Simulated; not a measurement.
System: KHgF₃, space group Cmmm (No. 65).

Starting cell:
```yaml
crystal:
  lattice:
    - [3.18815, -3.19766, 0.00000]
    - [3.18815, 3.19766, 0.00000]
    - [0.00000, 0.00000, 4.51506]
  atoms:
    - { symbol: K, position: [0.00000, 0.00000, 0.50000] }
    - { symbol: Hg, position: [0.50000, 0.50000, 0.00000] }
    - { symbol: F, position: [0.50000, 0.50000, 0.50000] }
    - { symbol: F, position: [0.50000, 0.00000, 0.00000] }
    - { symbol: F, position: [0.00000, 0.50000, 0.00000] }
```

Computed with an electronic-structure code: third-order Birch-Murnaghan fit to density functional energies at scaled volumes of the given relaxed cell, shape and atoms relaxed at each volume; energies count from the fitted minimum; plane waves with PAW datasets, Γ-centred k mesh. Level: PBEsol, no spin polarisation.

wave cutoff 420 eV; k mesh 8×8×8; occupations Gaussian; smearing width 0.02 eV.

Describe the result: the energy above the minimum, pressure and gap on the k mesh against volume. The volume takes the values 16.202, 16.755, 17.307, 17.859, 18.412, 18.964, 19.516, 20.253 Å³/atom.

A third-order Birch–Murnaghan fit gives V0 = 18.41 Å³/atom, B0 = 57.5 GPa and B′ = 5.0. The energy above the minimum is 61.5 meV/atom at volume 16.202 Å³/atom and 27.3 meV/atom at 20.253 Å³/atom; the lowest computed point is at volume 18.412 Å³/atom (0.0 meV/atom). The pressure falls from 10.12 GPa at volume 16.202 Å³/atom to −4.31 GPa at 20.253 Å³/atom, and changes sign near 18.41 Å³/atom. The gap on the k mesh stays open and runs from 0.239 eV at volume 16.202 Å³/atom to 0.469 eV at 20.253 Å³/atom.

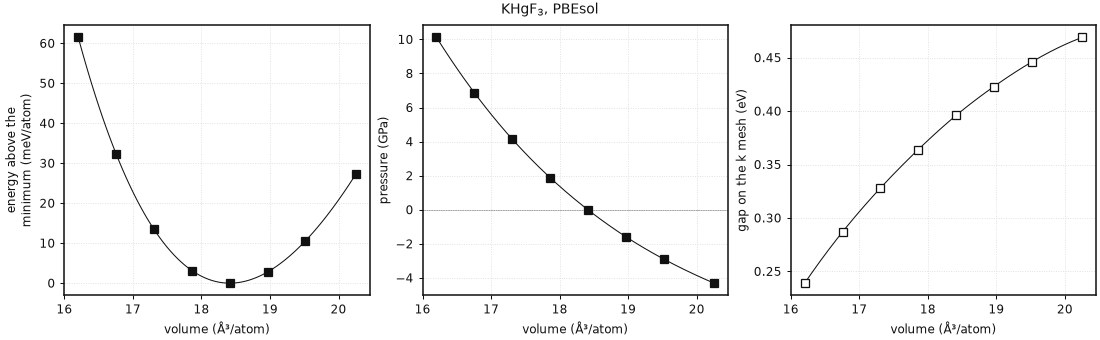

Keep in mind: a crossing between the sampled k points may be missed.

Wall time of the runs with 5 atoms in the input, where recorded: PBEsol fixed-volume relaxation (7 runs), 27 to 38 s each; PBEsol cell relaxation, 2.1 min. They ran on one thread of Arm Neoverse V2. Launch command: `dft run input.yaml --threads 1 --pin off --max-ram 2560MiB --backend cpu --events-out ev --progress --plain --runs-dir out`. The times give a sense of scale, and aren't a controlled comparison. The hosts were shared with other jobs. The program was a development build.
